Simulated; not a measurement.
# Mending a single-point calculation on Ho2O3

System: Ho2O3 (P-6m2, 5 atoms in the cell).
Method of run A: DFT PBE, scalar-relativistic, plane waves, PAW; 4f electrons in the core of a trivalent norm-conserving potential.

The structure was made by a generator, so it may or may not be a known phase. Text and figures count atoms from 1; the logs count them from 0 in places.

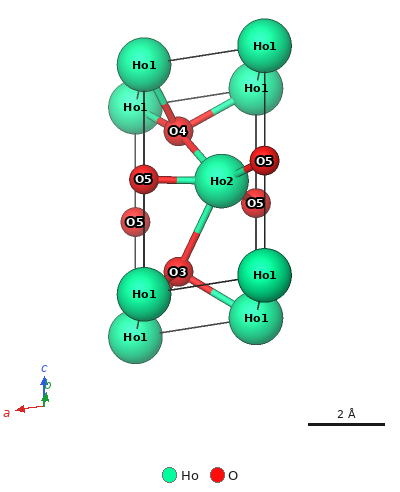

**Figure 1.** The structure as given in the input (ball-and-stick view of the cell of the calculation, seen at an oblique angle; atoms are numbered from 1 in the order of the input). An atom can appear more than once, as a periodic image.

**The input, run A**
```yaml
crystal:
  lattice:
    - [3.5442170378, 0.0, 0.0]
    - [-1.7721085189, 3.0693819913, 0.0]
    - [0.0, 0.0, 6.3790754386]
  atoms:
    - { symbol: Ho, position: [0.0, 0.0, 0.0] }
    - { symbol: Ho, position: [0.3333333333, 0.6666666667, 0.5] }
    - { symbol: O, position: [0.6666666667, 0.3333333333, 0.194258377] }
    - { symbol: O, position: [0.6666666667, 0.3333333333, 0.805741623] }
    - { symbol: O, position: [0.0, 0.0, 0.5] }
basis:
  ecutwfc: 690
kpoints:
  mp_grid: { grid: [12, 12, 4] }
  band_path:
    path:
      - [[0.0, 0.0, 0.0], [0.5, 0.0, 0.0], [0.33333333, 0.33333333, 0.0], [0.0, 0.0, 0.0], [0.0, 0.0, 0.5], [0.5, 0.0, 0.5], [0.33333333, 0.33333333, 0.5], [0.0, 0.0, 0.5]]
      - [[0.5, 0.0, 0.5], [0.5, 0.0, 0.0]]
      - [[0.33333333, 0.33333333, 0.5], [0.33333333, 0.33333333, 0.0]]
    npoints: 14
hamiltonian:
  xc: pbe
  pseudopotentials:
    kind: paw
    paw: { Ho: "pseudopotentials/pbe/nc/lanthanide_3plus/Ho.nc.paw" }
scf:
  occupations: { method: gaussian, width: 0.02 }
  n_extra_bands: 12
output:
  forces: true
  stress: true
  eigenvalues: true
  populations: true
  dos: { projected: true, de: 0.02, nscf_kmesh: { grid: [18, 18, 6] } }
  bader: true
```

Launched with:
```bash
dft run input.yaml --threads 1 --pin off --max-ram 2560MiB --backend cpu --events-out ev --progress --plain --runs-dir out
```

Hardware: 1 thread of AMD EPYC (Zen 3), 189 GiB of memory available, shared host.

**Output (run A)**
```
Error: output.bader: true with hamiltonian.pseudopotentials: <unaugmented record beside PAW files> — this reads the all-electron partial waves of every species, and a norm-conserving record has none; drop the request, or put every species on PAW files
```

**What went wrong, and how is the input to be mended?**

The program refused the input: “output.bader: true with hamiltonian.pseudopotentials: <unaugmented record beside PAW files> — this reads the all-electron partial waves of every species, and a norm-conserving record has none; drop the request, or put every species on PAW files”

A run of the same system that converges differs from this input as follows (lines with − go, lines with + come):
```diff
-  band_path:
-    path:
-      - [[0.0, 0.0, 0.0], [0.5, 0.0, 0.0], [0.33333333, 0.33333333, 0.0], [0.0, 0.0, 0.0], [0.0, 0.0, 0.5], [0.5, 0.0, 0.5], [0.33333333, 0.33333333, 0.5], [0.0, 0.0, 0.5]]
-      - [[0.5, 0.0, 0.5], [0.5, 0.0, 0.0]]
-      - [[0.33333333, 0.33333333, 0.5], [0.33333333, 0.33333333, 0.0]]
-    npoints: 14
-  bader: true
+  bader: false
+  write_density: true
+  write_potential: true
+  elf: true
+  volumetric_format: npy
```

**Output, shortened to warnings, some set-up lines, iterations and results (run B)**
```
Basis set: ecut = 690 eV, 2889 PW (Γ), exchange–correlation on 64×64×120 points (8 copies of the dense FFT grid, shifted against one another)
Symmetry: 12 space group operations
k-points: 57 of 576 (time reversal used)
Initial density: superposition of atomic densities (chi_scale 0.1, normalization cell, long waves kept (reshape's long-wave potential 0.07 eV rms))
[...]
SCF iter   1: F=—  HF=-4113.826741 eV  |F-HF|=—  |Δ(HF+E_count)|=         —  Δρ=6.28e-2  dr2=2.66e0  ethr=3.10e-3  ⟨swp⟩=6.2  Hψ=8214  notcnv=0  defer=63
SCF iter   2: F=—  HF=-4113.359301 eV  |F-HF|=—  |Δ(HF+E_count)|=   4.67e-1  Δρ=3.00e-2  dr2=7.77e-1  ethr=3.10e-3  ⟨swp⟩=3.8  Hψ=3695  notcnv=0  defer=260
SCF iter   3: F=—  HF=-4113.212763 eV  |F-HF|=—  |Δ(HF+E_count)|=   1.47e-1  Δρ=7.33e-3  dr2=5.00e-2  ethr=1.94e-3  ⟨swp⟩=3.0  Hψ=3086  notcnv=0  defer=257
SCF iter   4: F=—  HF=-4113.212059 eV  |F-HF|=—  |Δ(HF+E_count)|=   7.04e-4  Δρ=1.64e-3  dr2=1.42e-3  ethr=1.25e-4  ⟨swp⟩=3.4  Hψ=3998  notcnv=0  defer=202
SCF iter   5: F=—  HF=-4113.212710 eV  |F-HF|=—  |Δ(HF+E_count)|=   6.51e-4  Δρ=4.25e-4  dr2=9.45e-5  ethr=3.54e-6  ⟨swp⟩=2.0  Hψ=3088  notcnv=0  defer=202
SCF iter   6: F=—  HF=-4113.212744 eV  |F-HF|=—  |Δ(HF+E_count)|=   3.41e-5  Δρ=9.56e-5  dr2=6.89e-6  ethr=2.36e-7  ⟨swp⟩=2.0  Hψ=2474  notcnv=0  defer=202
SCF iter   7: F=—  HF=-4113.212747 eV  |F-HF|=—  |Δ(HF+E_count)|=   3.13e-6  Δρ=2.29e-5  dr2=3.63e-7  ethr=1.72e-8  ⟨swp⟩=2.1  Hψ=2594  notcnv=0  defer=202
SCF iter   8: F=-4113.212747 eV  HF=-4113.212747 eV  |F-HF|=3.19e-9  |Δ(HF+E_count)|=   1.09e-7  Δρ=3.51e-6  dr2=8.50e-9  ethr=2.50e-10  ⟨swp⟩=17.7  Hψ=15698  notcnv=0
SCF 1 converged in 8 iterations: F = -4113.212747 eV  dr2 = 8.50e-9
NSCF: frozen V_eff on 148 k-points
SCF converged after 8 iterations
Free energy (F): -4113.212747 eV
Harris-Foulkes:  -4113.212747 eV  (|F-HF|=3.19e-9)
Internal energy: -4113.212747 eV  (E = F + TS)
E sigma→0 (E₀):  -4113.212747 eV
Fermi energy:    11.341957 eV
--- Per-component energies (eV) ---
  E_band       = -180.529843
  E_kinetic    = 1119.828176
  E_local      = -1915.184972  (includes V_loc(G=0)·N_el)
  E_nonlocal   = 174.023703
  E_hartree    = 621.802442
  E_xc         = -828.775460
  E_vxc        = -695.782004  (∫ρ·V_xc dr)
  E_paw        = -474.210871  (= ΣΔE_a)
  E_vpaw       = -107.020101  (= ΣTr[D̂ρ^β])
  E_aug_tail   = 0.000824  (compensation charges beyond the density's cutoff)
  E_ewald      = -2810.696588
  E_smearing   = -0.000000  (= −TS)
  E_closure    = 0.000000  (closes the sum)
  Σ components = -4113.212747   (vs F -4113.212747, Δ=0.00e0)
--- Forces (eV/Å), atoms counted from 1 ---
  atom   1  Ho     0.00000000    -0.00000000     0.00000000
  atom   2  Ho    -0.00000000    -0.00000000     0.00000000
  atom   3  O      0.00000000    -0.00000000    -0.00250329
  atom   4  O      0.00000000    -0.00000000     0.00250329
  atom   5  O      0.00000000     0.00000000     0.00000000
  max |Σ_I F_I| component: 7.03e-16 eV/Å
--- Stress (GPa, compression-positive) ---
       -0.021685      -0.000000       0.000000
        0.000000      -0.021685       0.000000
        0.000000       0.000000      -0.011993
  P = ⅓ Tr σ = -0.0185 GPa (-0.185 kbar)
--- Löwdin populations: 5 sites ---
  site symbol       q [e]
     0     Ho      9.9742
     1     Ho     10.0292
     2      O      6.6674
     3      O      6.6674
     4      O      6.5320
  spilling = 0.003246 (of n_electrons = 40.000000)
```

**The two runs side by side**

| quantity | run A | run B |
| --- | --- | --- |
| outcome | refused | converged |
| free energy per atom (eV) | – | −822.6425 |
| gap on the mesh (eV) | – | 1.53 |
| pressure (GPa) | – | −0.02 |
| volume per atom (Å³) | – | 13.88 |
| largest force (eV/Å) | – | 0.003 |
| SCF iterations | – | 8 |
| irreducible k-points | – | 57 |
| plane waves at Γ | – | 2889 |
